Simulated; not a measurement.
# Si_O in Al2O3 (R-3c), charge +1, part 2 of 2

Aim: the structure, spin and electronic states of Si_O in Al2O3 (R-3c) with charge +1. The model is a cell of 80 host atoms with 1 O taken out and 1 Si put in.

Plane-wave PAW DFT, PBEsol; relaxation and single points of a defect supercell at fixed charge in a uniform background.

So far: The structure; Relaxing the atoms, PBEsol.

### Step 3. Levels and charges at this geometry

Level of this step: plane-wave PAW DFT, PBEsol; single point of a charged defect supercell on the structure relaxed with PBEsol; PAW set soft_1.

The relaxed structure is kept and the sampling changed to a 2×2×2 shifted mesh. This run also reports how far each state near the gap is spread, and the spin density at the nuclei.

The sampling is now a 2×2×2 shifted mesh.

Input file qp1_M3.point/input.yaml:

```yaml
crystal:
  checkpoint: "../qp1_M3.relax.run"
  host: checkpoint
total_charge: 1
basis:
  ecutwfc: 420
  xc_grid: 2
hamiltonian:
  xc: pbesol
  pseudopotentials: { kind: paw, paw: { folder: soft_1 }, xc_functional: pbe }
kpoints:
  mp_grid: { grid: [2, 2, 2], shift: [0.5, 0.5, 0.5] }
magnetization:
  spin_polarized: true
  initial_magnetization: 3
  spin_locking: { lock_magnetization: hard }
scf:
  occupations: { method: fermi_dirac, width: 0.01 }
  max_iter: 80
output:
  forces: true
  eigenvalues: true
  charged_corrections:
    epsilon: [3.29, 3.29, 3.26]
    static_epsilon: [9.66, 9.66, 11.75]
    defect_position: [0.625, 0.277916, 0.472084]
  eigenstates: { localisation: true }
  populations: true
  efg: {}
checkpoint:
  read: "../qp1_M3.relax.run"
  write: "../qp1_M3.point.run"
  compress: false
  write_wavefunctions: false
  write_every: 100000
```

The run is started by

```sh
dft run input.yaml --threads 4 --pin off --max-ram 7536MiB --backend cpu --events-out ev --progress --plain --runs-dir out
```

Numbers of over 12 decimals in the logs are rounded to 6 here.

What it wrote:

```text
[...]
crystal.checkpoint: the structure is that of <dir>, a `relax` run, at its step 6: its result, under pbesol at a charge of 1 e; 80 atoms read, 0 with a starting moment; crystal.structure_sha256 for this input is
[...]
Crystal: 80 atoms, lattice volume = 684.717 Å³
Basis set: ecut = 420 eV, 13355 PW (Γ), exchange–correlation on 144×144×144 points (8 copies of the dense FFT grid, shifted against one another)
Bands: 272, of which v1, the nominal top of the filled ones, is band 191 counted from 1 (190 counted from 0)
Symmetry: 1 space group operations
[...]
k-points: 4 of 8 (time reversal used)
[...]
Starting moments: Σ|m| = 3 μB on 80 of 80 sites; this step starts from the density that it was given
[...]
iter 1 solved again at ethr=3.17e-7 eV; its pass at ethr=3.10e-3 eV (dr2=1.21e-3 eV) is discarded
[...]
SCF iter   7: F=-43890.724449 eV  HF=-43890.724449 eV  |F-HF|=3.80e-9  |Δ(HF+E_count)|=   9.84e-9  Δρ=5.59e-7 (↑5.54e-7 ↓5.59e-7)  dr2=6.25e-9  dr2_m=4.18e-11  M=3.000 μB ∫|m|=3.063 μB  ethr=6.46e-12  ⟨swp⟩=3.4  Hψ=5031  notcnv=0
SCF 1 converged in 7 iterations: F = -43890.724449 eV  dr2 = 6.25e-9
[...]
SCF converged after 7 iterations
Stability checked in part: among states of this total moment the steps that led to this state did not find it unstable. No probe was made; neither looks for a lower state of another moment (fixed_total_moment; see scf.lower_state_search)
Magnetization: 3.0000 μB (192.0000 up, 189.0000 down)
Absolute magnetization: 3.0671 μB (∫|ρ↑−ρ↓|, with the PAW one-centre terms)
[...]
Per-site moments (μB) at R_I (Å): [(0.000143172, 0.755371), (0.024405, 0.720456), (0.000131825, 0.764943), [... 77 left out ...]
Free energy (F): -43890.724449 eV
[...]
Internal energy: -43890.724449 eV  (E = F + TS)
E sigma→0 (E₀):  -43890.724449 eV
Fermi energy:    10.809733 (↑ 12.462470, ↓ 9.279535) eV
[...]
--- Forces (eV/Å), atoms counted from 1 ---
  atom   1  Al    -0.00148338     0.00268290     0.00774422
  atom   2  Al    -0.01836540     0.00394228    -0.00839147
  [... 13 atoms left out ...]
  atom  16  O     -0.00199748     0.00671551    -0.00631270
  [... 1 atom left out ...]
  atom  18  O     -0.00503601     0.00789390     0.00724947
  [... 22 atoms left out ...]
  atom  41  Al     0.00642044     0.01656346     0.00929616
  [... 7 atoms left out ...]
  atom  49  Si     0.00175291    -0.00258401     0.00004436
  [... 3 atoms left out ...]
  atom  53  Al     0.00098846    -0.00839478     0.00345100
  atom  54  Al     0.00648441    -0.00440728    -0.00383182
  [... 2 atoms left out ...]
  atom  57  O     -0.00588679     0.00058322     0.00046538
  atom  58  O     -0.00547462     0.00832853    -0.00786721
  [... 21 atoms left out ...]
  atom  80  O     -0.00455873     0.00557722     0.00545513
  max |Σ_I F_I| component: 2.60e-7 eV/Å
--- PAW observables at the nuclei: V_zz in 10²¹ V/m², potentials from the cell's mean, atoms counted from 1 ---
  [... 2 lines on atoms farther from the defect left out ...]
  atom   2  Al V_zz =    -3.320360   η = 0.5397   by run symmetry: allowed
            electrostatic potential = -1232.386853 V   contact ρ = 10083.693805 e/Å³   contact ρ_s (e/Å³): all electrons +1.187734, valence +1.210488
  [... 26 lines on atoms farther from the defect left out ...]
  atom  16  O  V_zz =    -3.385154   η = 0.7421   by run symmetry: allowed
[...]
atom  18  O  V_zz =    -3.688146   η = 0.3569   by run symmetry: allowed
[...]
atom  41  Al V_zz =    -3.320257   η = 0.5430   by run symmetry: allowed
[...]
atom  49  Si V_zz =    -0.987491   η = 0.8865   by run symmetry: allowed
[...]
atom  53  Al V_zz =    -2.814305   η = 0.4666   by run symmetry: allowed
[...]
atom  54  Al V_zz =    -2.822861   η = 0.4646   by run symmetry: allowed
[...]
atom  57  O  V_zz =    -2.818037   η = 0.6854   by run symmetry: allowed
[...]
atom  58  O  V_zz =    -3.687453   η = 0.3566   by run symmetry: allowed
[...]
atom  80  O  V_zz =    -3.390184   η = 0.7422   by run symmetry: allowed
[...]
F Makov-Payne    = n/a  (the rows are of the electrons' constant alone; dft place-levels tells what screens the charge)
[...]
--- Band table (eV; the first three rows and the last of 8) ---
[...]
[... further k-points left out ...]
--- Löwdin populations: 80 sites ---
  site symbol       q [e]    m [muB]
     0     Al      1.7283    -0.0006
     1     Al      1.8717     0.0860
  [... 13 atoms left out ...]
    15      O      6.7533     0.0692
  [... 1 atom left out ...]
    17      O      6.7507     0.0741
  [... 22 atoms left out ...]
    40     Al      1.8715     0.0862
  [... 7 atoms left out ...]
    48     Si      3.9259     1.7160
  [... 3 atoms left out ...]
    52     Al      1.8247     0.0939
    53     Al      1.8247     0.0937
  [... 2 atoms left out ...]
    56      O      6.7573     0.0535
    57      O      6.7507     0.0743
  [... 21 atoms left out ...]
    79      O      6.7533     0.0691
  spilling = 0.008032 (of n_electrons = 381.000000)
```

Run time: 54 s. Hardware: 4 threads of Intel Xeon Gold 6455B (Sapphire Rapids), shared host; peak memory 4 GiB.

Under PBEsol at a 2×2×2 shifted mesh the largest force component on this structure is 0.02 eV/Å.

From eigenstates.tsv, first k-point; energies on the run's zero. The participation number counts the atoms that a state is spread over, of 80; bands count from 0.

| spin | band | energy (eV) | occupation | participation | largest share on | share |
| --- | --- | --- | --- | --- | --- | --- |
| down | 183 | 7.388 | 1.00 | 29.4 | O56 | 0.07 |
| down | 184 | 7.406 | 1.00 | 28.7 | O70 | 0.09 |
| down | 185 | 7.449 | 1.00 | 35.0 | O80 | 0.06 |
| down | 186 | 7.541 | 1.00 | 44.6 | O39 | 0.04 |
| down | 187 | 7.574 | 1.00 | 45.0 | O80 | 0.05 |
| down | 188 | 7.668 | 1.00 | 21.5 | Si49 | 0.14 |
| down | 189 | 10.868 | 0.00 | 5.4 | Si49 | 0.39 |
| down | 190 | 11.539 | 0.00 | 5.3 | Si49 | 0.40 |
| down | 191 | 12.178 | 0.00 | 4.4 | Si49 | 0.46 |
| down | 192 | 14.158 | 0.00 | 78.4 | O7 | 0.02 |
| down | 193 | 15.550 | 0.00 | 76.6 | O7 | 0.02 |
| up | 186 | 7.438 | 1.00 | 38.2 | O58 | 0.05 |
| up | 187 | 7.534 | 1.00 | 41.5 | O66 | 0.05 |
| up | 188 | 7.546 | 1.00 | 46.2 | O27 | 0.04 |
| up | 189 | 9.628 | 1.00 | 6.1 | Si49 | 0.36 |
| up | 190 | 10.252 | 1.00 | 5.7 | Si49 | 0.39 |
| up | 191 | 10.792 | 1.00 | 4.3 | Si49 | 0.46 |
| up | 192 | 14.123 | 0.00 | 78.3 | O7 | 0.02 |
| up | 193 | 15.473 | 0.00 | 66.9 | Si49 | 0.04 |
| up | 194 | 15.747 | 0.00 | 17.2 | Si49 | 0.17 |
| up | 195 | 15.939 | 0.00 | 15.2 | Si49 | 0.20 |
| up | 196 | 16.283 | 0.00 | 37.8 | Si49 | 0.10 |

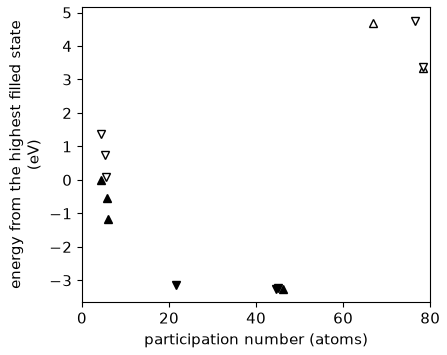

States next to the filling edge at the first k-point: energy against spread. Filled marks are occupied, open marks empty; triangles up and down are the spins.

Under PBEsol at the first k-point of a 2×2×2 shifted mesh, the highest filled state is spin up, spread over 4 of 80 atoms, and the lowest empty one, 0.08 eV above it, is spin down, spread over 5 of 80 atoms.

Valence electrons by atom (Löwdin), nearest atoms first, with the excess over far atoms of the same element, which can also hold differences between inequivalent host sites (the log counts sites from 0):

```csv
atom,distance from the centre (Å),electrons,excess
Si49,0.21,3.926,-
Al54,2.16,1.825,0.089
Al53,2.16,1.825,0.089
Al41,2.29,1.872,0.136
Al2,2.29,1.872,0.136
O80,2.56,6.753,-0.017
O16,2.56,6.753,-0.017
O58,2.70,6.751,-0.020
```

The largest moments in the atoms' spheres: Si49 0.66, O58 0.06, O18 0.06, O65 0.06, O47 0.06, O16 0.06 μB.

Contact couplings A = (2/3) μ0 ge μB gN μN ρs / (2S h), for each element's most abundant magnetic isotope:

```
atom  isotope  distance from the centre (Å)  contact spin density (e/Å³)  A (MHz)
Al53     27Al                          2.16                         1.24     71.5
Al54     27Al                          2.16                         1.24     71.4
Al41     27Al                          2.29                         1.19     68.6
 Al2     27Al                          2.29                         1.19     68.4
 O57      17O                          2.74                        0.629    -18.8
 O45      17O                          2.74                        0.625    -18.7
 O58      17O                          2.70                        0.552    -16.5
 O18      17O                          2.70                        0.551    -16.5
 O16      17O                          2.56                        0.543    -16.2
 O80      17O                          2.56                        0.542    -16.2
```

From the caveats of place-levels on the PBEsol run of this state at a 2×2×2 shifted mesh, each cut to its opening words:

- charge +1 (3 μB): it parts from the run at its places by a charge that spreads by about 1.4 Å along one vector (1.4 Å or more is wide), by its potential at epsilon [3.29, 3.29, [...]
- charge +1 (3 μB): its displacements don't fall off away from the defect: farther atoms stand 0.017 Å off the host's places

### Step 4. Outcome

| Property | Result |
| --- | --- |
| charge | +1 |
| total moment | 3.00 μB, locked in the input |
| energy over the lowest state of this charge, uncorrected | 1.22 eV |
| energy gained in the first finished relaxation of this state as set up | 9.34 eV, from the randomly displaced start |
| largest displacement from the ideal sites | 0.43 Å |
| neighbours of Si49 | Al 2.19, Al 2.19, Al 2.32, Al 2.32, O 2.66, O 2.66 Å |
| correction by place-levels, image charge and alignment (PBEsol) | 0.35 eV |
| move of Si49 off its site | 0.21 Å |
| highest filled state at the first k-point | spin up, spread over 4 of 80 atoms |
| lowest empty state at the first k-point | 0.08 eV above it, spin down, spread over 5 of 80 atoms |
| largest contact hyperfine coupling | 72 MHz (27Al, Al53) |

In words: At charge +1 the cell relaxes by 9.34 eV from its start (a figure that depends in part on that start) in its first finished relaxation; after the last one (PBEsol) atoms stand up to 0.43 Å from the ideal sites; at the first k-point the highest filled state is spread over 4 of 80 atoms and the lowest empty one lies 0.08 eV above it. place-levels (PBEsol) holds charge +1 at 1 μB (lowest) and 3 μB (1.26 eV over the lowest), and puts (+1/0) at 3.78 eV above the valence top, with a gap of 6.04 eV. Another run of this charge, with another spin or start, lies 1.22 eV lower under PBEsol at a 2×2×2 shifted mesh, so this is not the ground state. The energy fell by 9.340 eV from the randomly displaced start; against the sites as typed, Al41 ends farthest off, by 0.43 Å, once the mean shift is taken out. Keep in mind: PBEsol makes the gap too small and tends to spread out bound carriers.

[Logs are printed without paths, hosts, clocks, repeated set-up lines and the standing remarks that a program may print on its own settings, such as how far it seeks lower states.]

[Hosts, paths, dates, database ids (printed as entryN), source tags and the programs' standing remarks are cut or masked in the printed files.]

[A defect's name tells the site on which it was built; relaxed atoms can leave that site.]

[For some hosts the program warned that the k-mesh of the response run may be too coarse for force constants and the static dielectric constant; such warnings are not shown here.]
